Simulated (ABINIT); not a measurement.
# The band structure of LiHF₂

LiHF₂ in the trigonal space group R3̄m, with a = 2.934 Å and c = 13.100 Å. The plot shows bands taken from an LDA calculation by ABINIT (a plane-wave cutoff of 980 eV). Dots are the computed points. Zero is the top of the valence band.

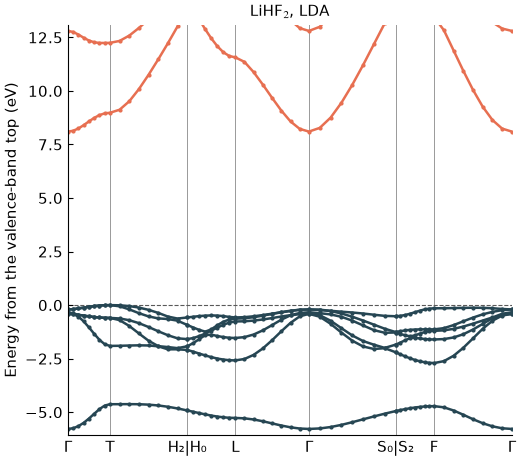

On the lines shown, the highest filled state is at T, the lowest empty one at Γ. That makes an indirect gap of 8.10 eV. Vertical transitions start at 8.31 eV, at Γ. The top valence bands (5 of them) reach down to −2.7 eV. A gap of 1.9 eV parts them from the next set. LDA as a rule gives too small a gap, so the measured one is probably larger. Whether LiHF₂ takes this structure at room conditions isn't tested here.

| point | highest filled (eV) | lowest empty (eV) | difference (eV) |
| --- | --- | --- | --- |
| Γ | −0.20 | 8.10 | 8.31 |
| T | 0.00 | 8.98 | 8.98 |
| H₂ | −0.58 | 13.84 | 14.41 |
| H₀ | −0.58 | 13.84 | 14.41 |
| L | −0.58 | 11.57 | 12.15 |
| S₀ | −0.52 | 14.04 | 14.56 |
| S₂ | −0.52 | 14.04 | 14.56 |
| F | −0.15 | 13.45 | 13.59 |

Some of these levels lie outside the frame of the plot.

Measured cost of this study's runs, whether or not they are used above (ABINIT, LDA, LiHF2, 4 atoms, cutoff 36 Ha), all on 1 thread of Arm Neoverse V1, shared host:

| run | k-mesh | wall time |
| --- | --- | --- |
| SCF | 8×8×8 | 1.8 min |
| bands | – | 40 s |

Each time is that of one step. Some steps read the files of earlier runs, which need not all be listed here.
